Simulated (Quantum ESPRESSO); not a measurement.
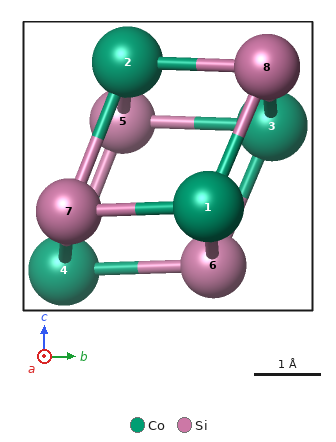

*The structure (ball-and-stick view of the cell of the calculation, along the a axis; atoms are numbered from 1 in the order of the input). An atom can appear more than once, as a periodic image.*

# Band-structure run, with input and output: CoSi (part 1 of 3)

- system: CoSi (P2₁3, 8 atoms in the cell)
- method: Kohn-Sham DFT of a periodic cell, PBEsol, GBRV 1.5 PBEsol, spin-polarised (Quantum ESPRESSO 7.5)

The structure derives from an entry of the Crystallography Open Database.

**Input**
```
&CONTROL
  calculation = 'scf'
  prefix = 'pwscf'
  outdir = './tmp'
  pseudo_dir = './pseudo'
  tprnfor = .true.
  tstress = .true.
  disk_io = 'low'
/
&SYSTEM
  ibrav = 0
  nat = 8
  ntyp = 2
  ecutwfc = 56
  ecutrho = 448
  nbnd = 58
  occupations = 'smearing'
  smearing = 'fd'
  degauss = 0.00367493
  nspin = 2
  starting_magnetization(1) = 0.1176
  starting_magnetization(2) = 0
/
&ELECTRONS
  conv_thr = 1.6d-09
  electron_maxstep = 120
  mixing_beta = 0.3
/
ATOMIC_SPECIES
Co    58.9332 co_pbesol_v1.2.uspp.F.UPF
Si    28.0850 si_pbesol_v1.uspp.F.UPF
CELL_PARAMETERS angstrom
   4.4380000000    0.0000000000    0.0000000000
   0.0000000000    4.4380000000    0.0000000000
   0.0000000000    0.0000000000    4.4380000000
ATOMIC_POSITIONS crystal
Co     0.8600000000    0.6400000000    0.3600000000
Co     0.6400000000    0.3600000000    0.8600000000
Co     0.3600000000    0.8600000000    0.6400000000
Co     0.1400000000    0.1400000000    0.1400000000
Si     0.1570000000    0.3430000000    0.6570000000
Si     0.3430000000    0.6570000000    0.1570000000
Si     0.6570000000    0.1570000000    0.3430000000
Si     0.8430000000    0.8430000000    0.8430000000
K_POINTS automatic
6 6 6 0 0 0
```

**File bands.in**
```
&CONTROL
  calculation = 'bands'
  prefix = 'pwscf'
  outdir = './tmp'
  pseudo_dir = './pseudo'
  disk_io = 'low'
  verbosity = 'high'
/
&SYSTEM
  ibrav = 0
  nat = 8
  ntyp = 2
  ecutwfc = 56
  ecutrho = 448
  nbnd = 58
  occupations = 'smearing'
  smearing = 'fd'
  degauss = 0.00367493
  nspin = 2
  starting_magnetization(1) = 0.1176
  starting_magnetization(2) = 0
/
&ELECTRONS
  conv_thr = 1d-08
  electron_maxstep = 120
  mixing_beta = 0.3
  diago_full_acc = .true.
  startingwfc = 'random'
/
ATOMIC_SPECIES
Co    58.9332 co_pbesol_v1.2.uspp.F.UPF
Si    28.0850 si_pbesol_v1.uspp.F.UPF
CELL_PARAMETERS angstrom
   4.4380000000    0.0000000000    0.0000000000
   0.0000000000    4.4380000000    0.0000000000
   0.0000000000    0.0000000000    4.4380000000
ATOMIC_POSITIONS crystal
Co     0.8600000000    0.6400000000    0.3600000000
Co     0.6400000000    0.3600000000    0.8600000000
Co     0.3600000000    0.8600000000    0.6400000000
Co     0.1400000000    0.1400000000    0.1400000000
Si     0.1570000000    0.3430000000    0.6570000000
Si     0.3430000000    0.6570000000    0.1570000000
Si     0.6570000000    0.1570000000    0.3430000000
Si     0.8430000000    0.8430000000    0.8430000000
K_POINTS crystal
60
 0.0000000000  0.0000000000  0.0000000000 1
 0.0000000000  0.0714285714  0.0000000000 1
 0.0000000000  0.1428571429  0.0000000000 1
 0.0000000000  0.2142857143  0.0000000000 1
 0.0000000000  0.2857142857  0.0000000000 1
 0.0000000000  0.3571428571  0.0000000000 1
 0.0000000000  0.4285714286  0.0000000000 1
 0.0000000000  0.5000000000  0.0000000000 1
 0.0714285714  0.5000000000  0.0000000000 1
 0.1428571429  0.5000000000  0.0000000000 1
 0.2142857143  0.5000000000  0.0000000000 1
 0.2857142857  0.5000000000  0.0000000000 1
 0.3571428571  0.5000000000  0.0000000000 1
 0.4285714286  0.5000000000  0.0000000000 1
 0.5000000000  0.5000000000  0.0000000000 1
 0.4545454545  0.4545454545  0.0000000000 1
 0.4090909091  0.4090909091  0.0000000000 1
 0.3636363636  0.3636363636  0.0000000000 1
 0.3181818182  0.3181818182  0.0000000000 1
 0.2727272727  0.2727272727  0.0000000000 1
 0.2272727273  0.2272727273  0.0000000000 1
 0.1818181818  0.1818181818  0.0000000000 1
 0.1363636364  0.1363636364  0.0000000000 1
 0.0909090909  0.0909090909  0.0000000000 1
 0.0454545455  0.0454545455  0.0000000000 1
 0.0000000000  0.0000000000  0.0000000000 1
 0.0357142857  0.0357142857  0.0357142857 1
 0.0714285714  0.0714285714  0.0714285714 1
 0.1071428571  0.1071428571  0.1071428571 1
 0.1428571429  0.1428571429  0.1428571429 1
 0.1785714286  0.1785714286  0.1785714286 1
 0.2142857143  0.2142857143  0.2142857143 1
 0.2500000000  0.2500000000  0.2500000000 1
 0.2857142857  0.2857142857  0.2857142857 1
 0.3214285714  0.3214285714  0.3214285714 1
 0.3571428571  0.3571428571  0.3571428571 1
 0.3928571429  0.3928571429  0.3928571429 1
 0.4285714286  0.4285714286  0.4285714286 1
 0.4642857143  0.4642857143  0.4642857143 1
 0.5000000000  0.5000000000  0.5000000000 1
 0.4545454545  0.5000000000  0.4545454545 1
 0.4090909091  0.5000000000  0.4090909091 1
 0.3636363636  0.5000000000  0.3636363636 1
 0.3181818182  0.5000000000  0.3181818182 1
 0.2727272727  0.5000000000  0.2727272727 1
 0.2272727273  0.5000000000  0.2272727273 1
 0.1818181818  0.5000000000  0.1818181818 1
 0.1363636364  0.5000000000  0.1363636364 1
 0.0909090909  0.5000000000  0.0909090909 1
 0.0454545455  0.5000000000  0.0454545455 1
 0.0000000000  0.5000000000  0.0000000000 1
 0.5000000000  0.5000000000  0.0000000000 1
 0.5000000000  0.5000000000  0.0625000000 1
 0.5000000000  0.5000000000  0.1250000000 1
 0.5000000000  0.5000000000  0.1875000000 1
 0.5000000000  0.5000000000  0.2500000000 1
 0.5000000000  0.5000000000  0.3125000000 1
 0.5000000000  0.5000000000  0.3750000000 1
 0.5000000000  0.5000000000  0.4375000000 1
 0.5000000000  0.5000000000  0.5000000000 1
```

Command:
```bash
OMP_NUM_THREADS=1 mpirun -n 2 pw.x -nk 2 -in pw.in > pw.out
OMP_NUM_THREADS=1 mpirun -n 2 pw.x -nk 2 -in bands.in > bands.out
```

**Log**
```
This program is part of the open-source Quantum ESPRESSO suite
     for quantum simulation of materials; please cite
         "P. Giannozzi et al., J. Phys.:Condens. Matter 21 395502 (2009);
         "P. Giannozzi et al., J. Phys.:Condens. Matter 29 465901 (2017);
         "P. Giannozzi et al., J. Chem. Phys. 152 154105 (2020);
          URL
     in publications or presentations arising from this work. More details at

     Message from routine setup:
     using ibrav=0 with symmetry is DISCOURAGED, use correct ibrav instead

     K-points division:     npool     =       2
     Subspace diagonalization in iterative solution of the eigenvalue problem:
     a serial algorithm will be used

     G-vector sticks info
     --------------------
     sticks:   dense  smooth     PW     G-vecs:    dense   smooth      PW
     Sum        2509    1245    373                94533    33371    5377

     Using Slab Decomposition

     bravais-lattice index     =            0
     lattice parameter (alat)  =       8.3866  a.u.
     unit-cell volume          =     589.8730 (a.u.)^3
     number of atoms/cell      =            8
     number of atomic types    =            2
     number of electrons       =        84.00
     number of Kohn-Sham states=           58
     kinetic-energy cutoff     =      56.0000  Ry
     charge density cutoff     =     448.0000  Ry
     scf convergence threshold =      1.6E-09
     mixing beta               =       0.3000
     number of iterations used =            8  plain     mixing
     Exchange-correlation= SLA  PW   PSX  PSC
                           (   1   4  10   8   0   0   0)

     celldm(1)=   8.386605  celldm(2)=   0.000000  celldm(3)=   0.000000
     celldm(4)=   0.000000  celldm(5)=   0.000000  celldm(6)=   0.000000

     crystal axes: (cart. coord. in units of alat)
               a(1) = (   1.000000   0.000000   0.000000 )
               a(2) = (   0.000000   1.000000   0.000000 )
               a(3) = (   0.000000   0.000000   1.000000 )

     reciprocal axes: (cart. coord. in units 2 pi/alat)
               b(1) = (  1.000000  0.000000  0.000000 )
               b(2) = (  0.000000  1.000000  0.000000 )
               b(3) = (  0.000000  0.000000  1.000000 )

     PseudoPot. # 1 for Co read from file:
     co_pbesol_v1.2.uspp.F.UPF
     Pseudo is Ultrasoft + core correction, Zval = 17.0
     Generated by new atomic code, or converted to UPF format
     Using radial grid of  863 points,  6 beta functions with:
                l(1) =   0
                l(2) =   0
                l(3) =   1
                l(4) =   1
                l(5) =   2
                l(6) =   2
     Q(r) pseudized with  8 coefficients,  rinner =    1.200   1.200   1.200
                                                       1.200   1.200

     PseudoPot. # 2 for Si read from file:
     si_pbesol_v1.uspp.F.UPF
     Pseudo is Ultrasoft + core correction, Zval =  4.0
     Generated by new atomic code, or converted to UPF format
     Using radial grid of  899 points,  6 beta functions with:
                l(1) =   0
                l(2) =   0
                l(3) =   1
                l(4) =   1
                l(5) =   2
                l(6) =   2
     Q(r) pseudized with  8 coefficients,  rinner =    0.900   0.900   0.900
                                                       0.900   0.900

     atomic species   valence    mass     pseudopotential
     Co               17.00    58.93320     Co( 1.00)
     Si                4.00    28.08500     Si( 1.00)

     Starting magnetic structure
     atomic species   magnetization
     Co              0.118
     Si              0.000

     12 Sym. Ops. (no inversion) found ( 9 have fractional translation)

   Cartesian axes

     site n.     atom                  positions (alat units)
         1        Co     tau(   1) = (   0.8600000   0.6400000   0.3600000  )
         2        Co     tau(   2) = (   0.6400000   0.3600000   0.8600000  )
         3        Co     tau(   3) = (   0.3600000   0.8600000   0.6400000  )
         4        Co     tau(   4) = (   0.1400000   0.1400000   0.1400000  )
         5        Si     tau(   5) = (   0.1570000   0.3430000   0.6570000  )
         6        Si     tau(   6) = (   0.3430000   0.6570000   0.1570000  )
         7        Si     tau(   7) = (   0.6570000   0.1570000   0.3430000  )
         8        Si     tau(   8) = (   0.8430000   0.8430000   0.8430000  )

     number of k points=    24  Fermi-Dirac smearing, width (Ry)=  0.0037
                       cart. coord. in units 2pi/alat
        k(    1) = (   0.0000000   0.0000000   0.0000000), wk =   0.0046296
        k(    2) = (   0.0000000   0.0000000   0.1666667), wk =   0.0277778
        k(    3) = (   0.0000000   0.0000000   0.3333333), wk =   0.0277778
        k(    4) = (   0.0000000   0.0000000  -0.5000000), wk =   0.0138889
        k(    5) = (   0.0000000   0.1666667   0.1666667), wk =   0.0555556
        k(    6) = (   0.0000000   0.1666667   0.3333333), wk =   0.0555556
        k(    7) = (   0.0000000   0.1666667  -0.5000000), wk =   0.0277778
        k(    8) = (   0.0000000   0.3333333   0.3333333), wk =   0.0555556
        k(    9) = (   0.0000000   0.3333333  -0.5000000), wk =   0.0277778
        k(   10) = (   0.0000000  -0.5000000  -0.5000000), wk =   0.0138889
        k(   11) = (   0.1666667   0.1666667   0.1666667), wk =   0.0370370
        k(   12) = (   0.1666667   0.1666667   0.3333333), wk =   0.1111111
        k(   13) = (   0.1666667   0.1666667  -0.5000000), wk =   0.0555556
        k(   14) = (   0.1666667   0.3333333   0.3333333), wk =   0.1111111
        k(   15) = (   0.1666667   0.3333333  -0.5000000), wk =   0.0555556
        k(   16) = (   0.1666667  -0.5000000  -0.5000000), wk =   0.0277778
        k(   17) = (   0.3333333   0.3333333   0.3333333), wk =   0.0370370
        k(   18) = (   0.3333333   0.3333333  -0.5000000), wk =   0.0555556
        k(   19) = (   0.3333333  -0.5000000  -0.5000000), wk =   0.0277778
        k(   20) = (  -0.5000000  -0.5000000  -0.5000000), wk =   0.0046296
        k(   21) = (   0.0000000   0.3333333   0.1666667), wk =   0.0555556
        k(   22) = (   0.0000000  -0.5000000   0.1666667), wk =   0.0277778
        k(   23) = (   0.0000000  -0.5000000   0.3333333), wk =   0.0277778
        k(   24) = (  -0.1666667  -0.5000000   0.3333333), wk =   0.0555556

     Dense  grid:    94533 G-vectors     FFT dimensions: (  60,  60,  60)

     Smooth grid:    33371 G-vectors     FFT dimensions: (  40,  40,  40)

     Check: negative core charge=   -0.000017
     Generating pointlists ...
     new r_m :   0.2122 (alat units)  1.7796 (a.u.) for type    1
     new r_m :   0.2122 (alat units)  1.7796 (a.u.) for type    2

     Initial potential from superposition of free atoms

     starting charge      79.9974, renormalised to      84.0000
     Starting wfcs are   68 randomized atomic wfcs

     Self-consistent Calculation

     iteration #  1     ecut=    56.00 Ry     beta= 0.30
     Davidson diagonalization with overlap
     ethr =  1.00E-02,  avg # of iterations =  4.1

     total energy              =   -1210.12858838 Ry
     estimated scf accuracy    <      62.26693796 Ry

     total magnetization       =     2.37 Bohr mag/cell
     absolute magnetization    =     3.06 Bohr mag/cell

     iteration #  2     ecut=    56.00 Ry     beta= 0.30
     Davidson diagonalization with overlap
     ethr =  1.00E-02,  avg # of iterations =  3.0

     total energy              =   -1228.52316364 Ry
     estimated scf accuracy    <      48.01567572 Ry

     total magnetization       =     0.16 Bohr mag/cell
     absolute magnetization    =     0.53 Bohr mag/cell

     iteration #  3     ecut=    56.00 Ry     beta= 0.30
     Davidson diagonalization with overlap
     ethr =  1.00E-02,  avg # of iterations =  2.0

     total energy              =   -1231.67428694 Ry
     estimated scf accuracy    <       2.92065018 Ry

     total magnetization       =     0.83 Bohr mag/cell
     absolute magnetization    =     2.08 Bohr mag/cell

     iteration #  4     ecut=    56.00 Ry     beta= 0.30
     Davidson diagonalization with overlap
     ethr =  3.48E-03,  avg # of iterations =  1.0

     total energy              =   -1231.80978868 Ry
     estimated scf accuracy    <       0.62284546 Ry

     total magnetization       =     1.19 Bohr mag/cell
     absolute magnetization    =     2.34 Bohr mag/cell

     iteration #  5     ecut=    56.00 Ry     beta= 0.30
     Davidson diagonalization with overlap
     ethr =  7.41E-04,  avg # of iterations =  2.9

     total energy              =   -1231.57927439 Ry
     estimated scf accuracy    <       1.79716684 Ry

     total magnetization       =     0.54 Bohr mag/cell
     absolute magnetization    =     1.44 Bohr mag/cell

     iteration #  6     ecut=    56.00 Ry     beta= 0.30
     Davidson diagonalization with overlap
     ethr =  7.41E-04,  avg # of iterations =  2.0

     total energy              =   -1231.73743054 Ry
     estimated scf accuracy    <       0.05737372 Ry

     total magnetization       =     0.54 Bohr mag/cell
     absolute magnetization    =     1.36 Bohr mag/cell

     iteration #  7     ecut=    56.00 Ry     beta= 0.30
     Davidson diagonalization with overlap
     ethr =  6.83E-05,  avg # of iterations =  3.6

     total energy              =   -1231.74158063 Ry
     estimated scf accuracy    <       0.01621928 Ry

     total magnetization       =     0.17 Bohr mag/cell
     absolute magnetization    =     0.66 Bohr mag/cell

     iteration #  8     ecut=    56.00 Ry     beta= 0.30
     Davidson diagonalization with overlap
     ethr =  1.93E-05,  avg # of iterations =  4.3

     total energy              =   -1231.68764912 Ry
     estimated scf accuracy    <       0.36971529 Ry

     total magnetization       =     0.09 Bohr mag/cell
     absolute magnetization    =     0.37 Bohr mag/cell

     iteration #  9     ecut=    56.00 Ry     beta= 0.30
     Davidson diagonalization with overlap
     ethr =  1.93E-05,  avg # of iterations =  3.1

     total energy              =   -1231.74342956 Ry
     estimated scf accuracy    <       0.01923406 Ry

     total magnetization       =     0.05 Bohr mag/cell
     absolute magnetization    =     0.19 Bohr mag/cell

     iteration # 10     ecut=    56.00 Ry     beta= 0.30
     Davidson diagonalization with overlap
     ethr =  1.93E-05,  avg # of iterations =  1.1

     total energy              =   -1231.74485738 Ry
     estimated scf accuracy    <       0.00114759 Ry

     total magnetization       =     0.02 Bohr mag/cell
     absolute magnetization    =     0.09 Bohr mag/cell

     iteration # 11     ecut=    56.00 Ry     beta= 0.30
     Davidson diagonalization with overlap
     ethr =  1.37E-06,  avg # of iterations =  2.4

     total energy              =   -1231.74453495 Ry
     estimated scf accuracy    <       0.00154776 Ry

     total magnetization       =     0.01 Bohr mag/cell
     absolute magnetization    =     0.05 Bohr mag/cell

     iteration # 12     ecut=    56.00 Ry     beta= 0.30
     Davidson diagonalization with overlap
     ethr =  1.37E-06,  avg # of iterations =  1.7

     total energy              =   -1231.74473483 Ry
     estimated scf accuracy    <       0.00000496 Ry

     total magnetization       =    -0.00 Bohr mag/cell
     absolute magnetization    =     0.00 Bohr mag/cell

     iteration # 13     ecut=    56.00 Ry     beta= 0.30
     Davidson diagonalization with overlap
     ethr =  5.91E-09,  avg # of iterations =  4.0

     total energy              =   -1231.74473802 Ry
     estimated scf accuracy    <       0.00000258 Ry

     total magnetization       =    -0.00 Bohr mag/cell
     absolute magnetization    =     0.00 Bohr mag/cell

     iteration # 14     ecut=    56.00 Ry     beta= 0.30
     Davidson diagonalization with overlap
     ethr =  3.07E-09,  avg # of iterations =  1.0

     total energy              =   -1231.74473823 Ry
     estimated scf accuracy    <       0.00000019 Ry

     total magnetization       =    -0.00 Bohr mag/cell
     absolute magnetization    =     0.00 Bohr mag/cell

     iteration # 15     ecut=    56.00 Ry     beta= 0.30
     Davidson diagonalization with overlap
     ethr =  2.25E-10,  avg # of iterations =  3.0

     total energy              =   -1231.74473830 Ry
     estimated scf accuracy    <       0.00000002 Ry

     total magnetization       =     0.00 Bohr mag/cell
     absolute magnetization    =     0.00 Bohr mag/cell

     iteration # 16     ecut=    56.00 Ry     beta= 0.30
     Davidson diagonalization with overlap
     ethr =  2.81E-11,  avg # of iterations =  3.3

     total energy              =   -1231.74473830 Ry
     estimated scf accuracy    <       0.00000003 Ry

     total magnetization       =     0.00 Bohr mag/cell
     absolute magnetization    =     0.00 Bohr mag/cell

     iteration # 17     ecut=    56.00 Ry     beta= 0.30
     Davidson diagonalization with overlap
     ethr =  2.81E-11,  avg # of iterations =  1.5
```

The PBEsol band structure behind this (8 atoms in its input) took 9.8 min of wall time on 2 MPI ranks of Arm Neoverse V1. The host was shared with other jobs.
